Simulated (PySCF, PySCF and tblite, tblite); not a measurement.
# BrCH2CH2F (C₂H₄BrF): conformers and averaged spectra

Aim: find the conformers of BrCH2CH2F (C₂H₄BrF) (`FCCBr`), weigh them, and average their properties.

Computed with tblite 0.8.0 (tight binding) and PySCF 2.14.0 (DFT, with response routines of our own); each step states its level. Atoms count from 0 throughout.

## 1. The molecule as given

8 atoms, charge 0, multiplicity 1; geometry from: MMFF94s geometry.

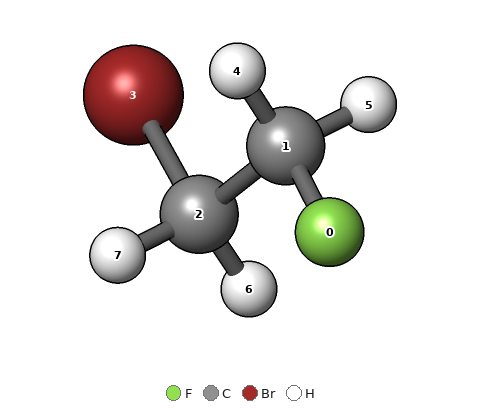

The starting geometry (fluorine green, carbon grey, bromine red, hydrogen white), atoms numbered.

## 2. GFN2-xTB relaxation, conformer 1

The job: settings as JSON, then the geometry in Å.

```
{"job": {"xc": "GFN2-xTB", "basis": "xTB", "kind": "relax"}, "charge": 0, "multiplicity": 1}
F     -1.618800    -0.787700    -0.240600
C     -0.756400     0.196500     0.112700
C      0.661000    -0.290700    -0.156900
Br     1.942800     1.081600     0.331700
H     -0.999200     1.090500    -0.441400
H     -0.909300     0.401700     1.182800
H      0.888500    -1.186600     0.405700
H      0.800400    -0.495900    -1.218700
```

Command:

```console
> OMP_NUM_THREADS=1 python ens_run.py task.json out
```

The driver reads the study from task.json and runs its stages one after another.

Standard output:

```text
step      E/eV     max force
  0    -411.73263    0.840
  1    -411.74326    0.180
  2    -411.74445    0.123
  3    -411.74587    0.096
  4    -411.74635    0.074
  5    -411.74675    0.059
  6    -411.74690    0.041
  7    -411.74702    0.041
  8    -411.74709    0.026
  9    -411.74709    0.026
 10    -411.74712    0.018
 11    -411.74717    0.016
 12    -411.74719    0.018
 13    -411.74725    0.024
 14    -411.74729    0.019
 15    -411.74732    0.014
 16    -411.74733    0.011
 17    -411.74734    0.009
 18    -411.74735    0.006
 19    -411.74735    0.005
 20    -411.74735    0.004
```

Relaxing gained 0.015 eV and moved the atoms by 0.02 Å on average (rms).

GFN2-xTB relaxation, conformer 2:

The job: settings as JSON, then the geometry in Å.

```
{"job": {"xc": "GFN2-xTB", "basis": "xTB", "kind": "relax"}, "charge": 0, "multiplicity": 1}
F     -1.096300     1.242100     0.491900
C     -0.792800     0.057700    -0.092600
C      0.679000    -0.259700     0.170700
Br     1.803600     0.917800    -0.915000
H     -1.424600    -0.708800     0.387700
H     -1.036800     0.112300    -1.150300
H      0.949900    -0.078700     1.205400
H      0.927200    -1.273400    -0.122300
```

Standard output:

```text
step      E/eV     max force
  0    -411.64583    0.909
  1    -411.65685    0.174
  2    -411.65851    0.152
  3    -411.66128    0.127
  4    -411.66193    0.080
  5    -411.66252    0.056
  6    -411.66297    0.070
  7    -411.66354    0.065
  8    -411.66397    0.073
  9    -411.66429    0.057
 10    -411.66450    0.047
 11    -411.66463    0.037
 12    -411.66463    0.037
 13    -411.66468    0.027
 14    -411.66475    0.019
 15    -411.66478    0.020
 16    -411.66482    0.017
 17    -411.66485    0.019
 18    -411.66488    0.026
 19    -411.66493    0.029
 20    -411.66499    0.029
 21    -411.66507    0.035
 22    -411.66514    0.035
 23    -411.66522    0.029
 24    -411.66532    0.037
 25    -411.66543    0.040
 26    -411.66551    0.025
 27    -411.66556    0.021
 28    -411.66559    0.021
 29    -411.66563    0.032
 30    -411.66569    0.033
 31    -411.66573    0.020
 32    -411.66576    0.012
 33    -411.66577    0.011
 34    -411.66578    0.014
 35    -411.66579    0.012
 36    -411.66580    0.005
 37    -411.66580    0.003
```

Relaxing gained 0.020 eV and moved the atoms by 0.05 Å on average (rms).

## 3. DFT optimisation, start 1: PBE0-D3(BJ)/def2-SVP

The job: settings as JSON, then the geometry in Å.

```
{"job": {"kind": "geom", "xc": "PBE0", "basis": "def2-SVP", "d3": "d3bj", "grid": 1, "maxiter": 40}, "charge": 0, "multiplicity": 1}
F     -1.640979    -0.779804    -0.239013
C     -0.747951     0.194374     0.122114
C      0.661029    -0.292731    -0.165018
Br     1.928335     1.084901     0.339981
H     -0.991018     1.089229    -0.460891
H     -0.896426     0.391040     1.189415
H      0.896139    -1.184160     0.415879
H      0.799928    -0.493437    -1.227033
```

Standard output:

```text
step      E/eV     max force
  0    -74877.01670   0.6092
  1    -74877.03146   0.1032
  2    -74877.03184   0.0046
```

Wall time 9.2 s (1 thread of Arm Neoverse V1, shared host); peak memory 0.36 GiB.

Gain 0.015 eV; displacement 0.01 Å root mean square.

## 4. DFT optimisation, start 2: PBE0-D3(BJ)/def2-SVP

The job: settings as JSON, then the geometry in Å.

```
{"job": {"kind": "geom", "xc": "PBE0", "basis": "def2-SVP", "d3": "d3bj", "grid": 1, "maxiter": 40}, "charge": 0, "multiplicity": 1}
F     -1.154886     1.220402     0.532479
C     -0.788262     0.053565    -0.080028
C      0.679569    -0.241406     0.158784
Br     1.844496     0.870193    -0.948362
H     -1.404236    -0.740105     0.359806
H     -1.018884     0.161499    -1.144972
H      0.947006    -0.039755     1.195208
H      0.904254    -1.274981    -0.097480
```

Standard output:

```text
step      E/eV     max force
  0    -74876.97557   0.7921
  1    -74877.00528   0.3954
  2    -74877.00789   0.1572
  3    -74877.01162   0.1064
  4    -74877.01214   0.0527
  5    -74877.01222   0.0081
```

Wall time 18 s (1 thread of Arm Neoverse V1, shared host); peak memory 0.36 GiB.

Relaxing gained 0.037 eV and moved the atoms by 0.10 Å on average (rms).

## 5. Shieldings, conformer 1: WP04/pcSseg-2

The job: settings as JSON, then the geometry in Å.

```
{"job": {"xc": "WP04", "basis": "pcSseg-2", "kind": "nmr", "pop": true}, "charge": 0, "multiplicity": 1}
F     -1.631745    -0.801476    -0.247639
C     -0.756000     0.187037     0.119405
C      0.651186    -0.286147    -0.162082
Br     1.922075     1.082897     0.340790
H     -0.979162     1.101562    -0.454799
H     -0.883724     0.405997     1.192488
H      0.891263    -1.186795     0.417419
H      0.795165    -0.493663    -1.230147
```

Standard output:

```text
coarse grid: 32880 points
cycle   1  E = -2769.1225508149  dE = -9.740e-01  |g| = 8.881e-01  |ddm| = 1.883e+00
cycle   2  E = -2768.9846088238  dE =  1.379e-01  |g| = 1.222e+00  |ddm| = 1.038e+00
cycle   3  E = -2769.1991624785  dE = -2.146e-01  |g| = 2.076e-01  |ddm| = 7.892e-01
cycle   4  E = -2769.2054109128  dE = -6.248e-03  |g| = 6.227e-02  |ddm| = 1.390e-01
cycle   5  E = -2769.2061342616  dE = -7.233e-04  |g| = 1.371e-02  |ddm| = 4.584e-02
cycle   6  E = -2769.2061596513  dE = -2.539e-05  |g| = 7.730e-03  |ddm| = 1.451e-02
cycle   7  E = -2769.2061732664  dE = -1.362e-05  |g| = 1.447e-03  |ddm| = 5.941e-03
cycle   8  E = -2769.2061735637  dE = -2.973e-07  |g| = 2.019e-04  |ddm| = 7.559e-04
final grid: 68584 points
cycle   9  E = -2769.2061560484  dE = -4.532e-08  |g| = 2.595e-04  |ddm| = 1.683e-03
cycle  10  E = -2769.2061560348  dE =  1.365e-08  |g| = 3.855e-04  |ddm| = 4.807e-04
cycle  11  E = -2769.2061560629  dE = -2.818e-08  |g| = 3.922e-05  |ddm| = 2.533e-04
cycle  12  E = -2769.2061560632  dE = -2.701e-10  |g| = 9.125e-06  |ddm| = 2.497e-05
converged SCF energy = -2769.2061560632

GIAO shielding tensors (ppm)
atom      isotropic    diamagn.    paramagn.     s11        s22        s33       span
  0 F      390.818     469.933     -79.115    357.672    376.876    437.906     80.234
  1 C       84.435     238.518    -154.084     43.624     61.376    148.304    104.680
  2 C      129.379     240.835    -111.456    101.046    127.173    159.919     58.873
  3 Br    2293.646    3130.220    -836.574   1899.363   1936.022   3045.551   1146.188
  4 H       27.353      28.981      -1.628     22.816     28.960     30.281      7.465
  5 H       27.353      28.986      -1.634     22.821     28.961     30.275      7.454
  6 H       28.299      28.814      -0.515     22.556     27.267     35.074     12.517
  7 H       28.302      28.804      -0.502     22.561     27.272     35.072     12.511
```

Wall time 29 s (1 thread of Arm Neoverse V1, shared host); peak memory 1.1 GiB.

Key values: HOMO -9.29 eV, LUMO -2.41 eV; dipole 0.18 D.

## 6. Single-point energy, conformer 1: B3LYP/def2-TZVP

The job, as its differences from that of step 5:

```diff
@@ -1,2 +1,2 @@
-{"job": {"xc": "WP04", "basis": "pcSseg-2", "kind": "nmr", "pop": true}, "charge": 0, "multiplicity": 1}
+{"job": {"xc": "B3LYP", "basis": "def2-TZVP", "kind": "sp"}, "charge": 0, "multiplicity": 1}
 F     -1.631745    -0.801476    -0.247639
```

Standard output:

```text
coarse grid: 32880 points
cycle   1  E = -2752.6826767638  dE = -7.920e-01  |g| = 5.408e-01  |ddm| = 2.086e+00
cycle   2  E = -2752.6391164690  dE =  4.356e-02  |g| = 7.648e-01  |ddm| = 7.690e-01
cycle   3  E = -2752.7184626865  dE = -7.935e-02  |g| = 1.065e-01  |ddm| = 5.240e-01
cycle   4  E = -2752.7199748195  dE = -1.512e-03  |g| = 1.403e-02  |ddm| = 6.384e-02
cycle   5  E = -2752.7199869590  dE = -1.214e-05  |g| = 8.911e-03  |ddm| = 1.345e-02
cycle   6  E = -2752.7200062432  dE = -1.928e-05  |g| = 1.450e-03  |ddm| = 7.777e-03
cycle   7  E = -2752.7200068008  dE = -5.576e-07  |g| = 3.069e-04  |ddm| = 1.248e-03
final grid: 68584 points
cycle   8  E = -2752.7200070432  dE = -1.359e-08  |g| = 3.491e-04  |ddm| = 1.222e-03
cycle   9  E = -2752.7200070306  dE =  1.267e-08  |g| = 4.226e-04  |ddm| = 5.148e-04
cycle  10  E = -2752.7200070697  dE = -3.910e-08  |g| = 4.784e-05  |ddm| = 2.726e-04
cycle  11  E = -2752.7200070702  dE = -5.211e-10  |g| = 6.065e-06  |ddm| = 3.698e-05
converged SCF energy = -2752.7200070702
```

Run time: 5.5 s. Hardware: 1 thread of Arm Neoverse V1, shared host; peak memory 0.64 GiB.

This run: HOMO -7.98 eV, LUMO -0.49 eV; dipole 0.08 D.

## 7. Shieldings, conformer 2: WP04/pcSseg-2

The job: settings as JSON, then the geometry in Å.

```
{"job": {"xc": "WP04", "basis": "pcSseg-2", "kind": "nmr", "pop": false}, "charge": 0, "multiplicity": 1}
F     -1.109798     1.296155     0.428494
C     -0.788178     0.067249    -0.069672
C      0.668597    -0.241178     0.142707
Br     1.831263     0.949821    -0.851431
H     -1.387137    -0.699451     0.456756
H     -1.042626     0.035115    -1.142751
H      0.941177    -0.135430     1.201155
H      0.895759    -1.262868    -0.189824
```

Standard output:

```text
coarse grid: 32880 points
cycle   1  E = -2769.1179492221  dE = -9.620e-01  |g| = 8.923e-01  |ddm| = 1.879e+00
cycle   2  E = -2768.9816102206  dE =  1.363e-01  |g| = 1.225e+00  |ddm| = 1.143e+00
cycle   3  E = -2769.1985426492  dE = -2.169e-01  |g| = 2.005e-01  |ddm| = 8.399e-01
cycle   4  E = -2769.2038943982  dE = -5.352e-03  |g| = 6.390e-02  |ddm| = 1.178e-01
cycle   5  E = -2769.2047755872  dE = -8.812e-04  |g| = 1.794e-02  |ddm| = 4.982e-02
cycle   6  E = -2769.2048469309  dE = -7.134e-05  |g| = 7.990e-03  |ddm| = 1.788e-02
cycle   7  E = -2769.2048583998  dE = -1.147e-05  |g| = 1.181e-03  |ddm| = 5.373e-03
cycle   8  E = -2769.2048585532  dE = -1.534e-07  |g| = 2.504e-04  |ddm| = 7.238e-04
final grid: 68584 points
cycle   9  E = -2769.2048542394  dE = -6.101e-08  |g| = 2.857e-04  |ddm| = 2.360e-03
cycle  10  E = -2769.2048542313  dE =  8.078e-09  |g| = 3.514e-04  |ddm| = 4.745e-04
cycle  11  E = -2769.2048542585  dE = -2.713e-08  |g| = 3.460e-05  |ddm| = 2.527e-04
cycle  12  E = -2769.2048542587  dE = -1.914e-10  |g| = 9.350e-06  |ddm| = 2.232e-05
converged SCF energy = -2769.2048542587

GIAO shielding tensors (ppm)
atom      isotropic    diamagn.    paramagn.     s11        s22        s33       span
  0 F      407.800     469.687     -61.886    383.953    408.682    430.765     46.812
  1 C       83.153     237.739    -154.586     52.174     70.225    127.059     74.885
  2 C      124.306     239.945    -115.639     95.467    129.668    147.782     52.315
  3 Br    2206.975    3130.134    -923.159   1648.942   1934.267   3037.715   1388.773
  4 H       27.072      28.837      -1.764     22.774     27.073     31.370      8.596
  5 H       27.315      28.801      -1.486     23.272     27.368     31.305      8.034
  6 H       28.070      28.676      -0.606     22.086     26.505     35.618     13.532
  7 H       28.399      28.866      -0.467     22.001     27.405     35.792     13.792
```

It took 29 s on 1 thread of Arm Neoverse V1, shared host; peak memory 0.96 GiB.

Key values: HOMO -9.07 eV, LUMO -2.24 eV; dipole 2.75 D.

## 8. Single-point energy, conformer 2: B3LYP/def2-TZVP

The job, as its differences from that of step 7:

```diff
@@ -1,2 +1,2 @@
-{"job": {"xc": "WP04", "basis": "pcSseg-2", "kind": "nmr", "pop": false}, "charge": 0, "multiplicity": 1}
+{"job": {"xc": "B3LYP", "basis": "def2-TZVP", "kind": "sp"}, "charge": 0, "multiplicity": 1}
 F     -1.109798     1.296155     0.428494
```

Standard output:

```text
coarse grid: 32880 points
cycle   1  E = -2752.6790289732  dE = -7.807e-01  |g| = 5.445e-01  |ddm| = 2.076e+00
cycle   2  E = -2752.6351058773  dE =  4.392e-02  |g| = 7.709e-01  |ddm| = 9.272e-01
cycle   3  E = -2752.7174201925  dE = -8.231e-02  |g| = 1.090e-01  |ddm| = 5.909e-01
cycle   4  E = -2752.7188778012  dE = -1.458e-03  |g| = 1.800e-02  |ddm| = 5.769e-02
cycle   5  E = -2752.7189062405  dE = -2.844e-05  |g| = 1.128e-02  |ddm| = 1.936e-02
cycle   6  E = -2752.7189385186  dE = -3.228e-05  |g| = 1.467e-03  |ddm| = 9.612e-03
cycle   7  E = -2752.7189390460  dE = -5.274e-07  |g| = 3.420e-04  |ddm| = 1.315e-03
final grid: 68584 points
cycle   8  E = -2752.7189456455  dE = -1.701e-08  |g| = 3.898e-04  |ddm| = 2.012e-03
cycle   9  E = -2752.7189456318  dE =  1.371e-08  |g| = 4.656e-04  |ddm| = 5.737e-04
cycle  10  E = -2752.7189456777  dE = -4.590e-08  |g| = 3.829e-05  |ddm| = 2.914e-04
cycle  11  E = -2752.7189456780  dE = -3.220e-10  |g| = 5.158e-06  |ddm| = 3.074e-05
converged SCF energy = -2752.7189456780
```

It took 5.8 s on 1 thread of Arm Neoverse V1, shared host; peak memory 0.64 GiB.

In short: HOMO -7.78 eV, LUMO -0.33 eV; dipole 2.68 D.

## 9. The ensemble: properties at WP04/pcSseg-2

The job: settings as JSON, then the geometry in Å.

```
{"job": {"study": "conf", "smiles": "FCCBr", "search": {"seed": 960, "n_embed": 90, "ff_keep": 14, "window": 3.0, "nmax": 8, "temps": [250, 273.15, 298.15, 323.15, 373.15], "t_ref": 298.15, "order": 0.0005, "geom": true}, "level": {"nmr": {"xc": "WP04", "basis": "pcSseg-2"}, "sp": {"xc": "B3LYP", "basis": "def2-TZVP"}}, "kind": "conf"}, "charge": 0, "multiplicity": 1}
F     -1.631745    -0.801476    -0.247639
C     -0.756000     0.187037     0.119405
C      0.651186    -0.286147    -0.162082
Br     1.922075     1.082897     0.340790
H     -0.979162     1.101562    -0.454799
H     -0.883724     0.405997     1.192488
H      0.891263    -1.186795     0.417419
H      0.795165    -0.493663    -1.230147
```

Standard output:

```text
conformer  sym    E(xTB)   E(DFT)   G(298.15 K)  weight  dipole/D
    1     Cs      0.000    0.000    0.000   0.5802    0.082
    2     C1      2.169    0.653    0.192   0.4198    2.676

mean shielding (ppm) by class
class atoms           250 K   273.15 K   298.15 K   323.15 K   373.15 K
  0 F  0             397.26     397.62    397.947    398.223    398.664
  1 C  1             83.948     83.921     83.897     83.876     83.842
  2 C  2            127.454    127.347    127.249    127.167    127.035
  3 Br 3           2260.765   2258.931   2257.263   2255.851   2253.602
  4 H  4,5           27.292     27.289     27.286     27.283     27.279
  5 H  6,7           28.275     28.274     28.273     28.272      28.27
```

Run time: 70 s. Hardware: 1 thread of Arm Neoverse V1, shared host. This counts the runs that the step sums up.

The search (ETKDG and KDG, MMFF94s, GFN2-xTB) embedded 90 structures, kept 2 distinct ones after the force field and 2 after xTB; 2 were carried on (window 3.0 kcal/mol at the search's own energies). Energies: B3LYP/def2-TZVP with D3(BJ).

The conformers at 298 K:

| no. | group | mirror pair | ΔE xTB | ΔE DFT | ΔG | weight (%) | μ (D) | F0–C1–C2–Br3 (°) | A, B, C (GHz) |
| --- | --- | --- | --- | --- | --- | --- | --- | --- | --- |
| 1 | Cs | no | 0.00 | 0.00 | 0.00 | 58.0 | 0.08 | 180 | 29.45, 1.62, 1.56 |
| 2 | C1 | yes | 2.17 | 0.65 | 0.19 | 42.0 | 2.68 | -65 | 12.65, 2.22, 2.00 |

Energies in kcal/mol. ΔG holds xTB vibrations and rotation, symmetry numbers and mirror pairs.

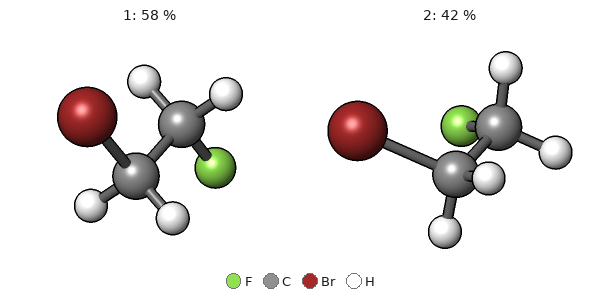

The conformers with their weights.

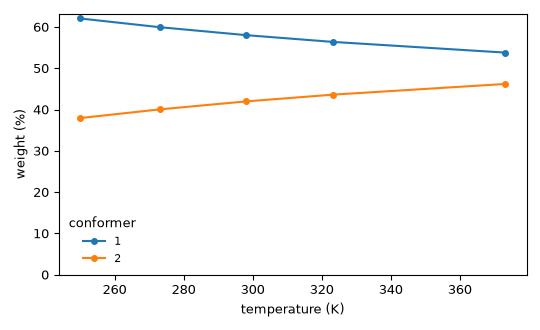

Weights against temperature.

How the weights hang on the way they are made:

| scheme | 1 | 2 | mean μ (D) |
| --- | --- | --- | --- |
| DFT free energy | 58 | 42 | 1.17 |
| DFT energy, symmetry counted | 60 | 40 | 1.12 |
| DFT energy alone | 75 | 25 | 0.73 |
| xTB energy, symmetry counted | 95 | 5 | 0.21 |
| xTB free energy | 95 | 5 | 0.22 |
| lowest conformer only | 100 | 0 | 0.08 |
| equal weights | 50 | 50 | 1.38 |
| conformers found from three starts alone | 0 | 100 | 2.68 |

Shifts against references run at the same level (¹³C TMS 172.1, ¹H TMS 31.61, ⁷⁹Br HBr 2470, ¹⁹F CFCl3 177.3 ppm of shielding), by class of atoms, at 298 K:

| atoms | environment | no. 1 | no. 2 | average | measured |
| --- | --- | --- | --- | --- | --- |
| C1 | sp3 CH2 bonded to F | 87.7 | 88.9 | 88.2 | – |
| C2 | sp3 CH2 bonded to Br | 42.7 | 47.8 | 44.9 | – |
| H4, H5 | hydrogen on an sp3 CH2 bonded to F | 4.26 | 4.42 | 4.32 | – |
| H6, H7 | hydrogen on an sp3 CH2 bonded to Br | 3.31 | 3.38 | 3.34 | – |
| F0 | fluorine on an sp3 carbon | -213.5 | -230.5 | -220.6 | -212.4 |
| Br3 | bromine bonded to C | 176 | 263 | 212 | – |

Measured: G. Saielli, R. Bini, A. Bagno, Computational 19F NMR. 2. Organic compounds, RSC Adv. 2014, ESI (exp. from Berger-Braun-Kalinowski 1994 and Everett 1995).

Effective distances for nuclear Overhauser effects, ⟨r⁻⁶⟩^(−1/6) as a mean over all pairs of two classes, so longer than the nearest pair where a class holds remote atoms (Å): H4···H6 2.64.

## 10. Summary of results

| quantity | value |
| --- | --- |
| conformers | 2; the first in weight is no. 1 (Cs), 58 % at 298 K |
| root-mean-square dipole | 1.74 D |
| averaged ¹³C shifts (WP04/pcSseg-2) | 88.2, 44.9 ppm |
| averaged ¹H shifts (WP04/pcSseg-2) | 4.32, 3.34 ppm |
| averaged ¹⁹F shifts (WP04/pcSseg-2) | -220.6 ppm |

In words: Conformer 1 leads with 58 % at 298 K, and its share goes from 62 % at 250 K to 54 % at 373 K. Among conformers over 5 %, C2 differs by 5.1 ppm, while the average moves by 0.4 ppm from 250 to 373 K. Against 1 measured ¹⁹F shift the average misses by 8.2 ppm, the leading conformer alone by 1.1 ppm. Spin-orbit coupling is left out, which matters for shifts of atoms bonded to Br. Vibration and solvent are missing from the shifts, so part of that gap is not the functional's. Spin-orbit coupling is left out, which matters at and beside the heavy atoms.
